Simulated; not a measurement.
# Phonon branches of YAu

YAu, cubic, space group Pm3̄m (No. 221), a = 3.549 Å. The phonons were computed with PBEsol from force constants that density-functional perturbation theory gave on 4 × 4 × 4 wavevectors (a plane-wave cutoff of 420 eV and 12 × 12 × 12 k-points), at the computed lattice constants. Acoustic and optical branches have colours of their own. The density of states is smoothed a little.

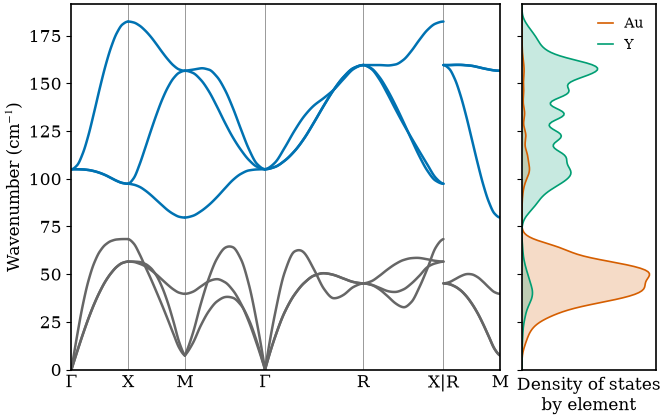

## Questions

1. What do the slopes of the acoustic branches at Γ tell?
2. What is the widest gap in the spectrum on these lines?
3. Which of the acoustic branches coincide along a line from Γ?
4. How many atoms does the primitive cell hold, judging by the number of branches?

## Answers

1. The slopes of the acoustic branches next to Γ give speeds of sound towards X of 2.0 km/s for the two transverse waves and 3.8 km/s for the longitudinal one.
2. It runs from 68.4 to 79.7 cm⁻¹, with three branches below it.
3. Along Γ–X, for example, the two lowest branches coincide: they are the transverse acoustic pair, which reaches 56.6 cm⁻¹ at X.
4. Two: there are 6 branches, three for each atom.

Run time: 5.1 min on 4 threads of Intel Xeon Platinum 8259CL at 2.50GHz (Skylake/Cascade Lake), shared host (DFPT phonons, PBEsol, YAu, 2 atoms, k-mesh 12×12×12, cutoff 420 eV, q-mesh 4×4×4).
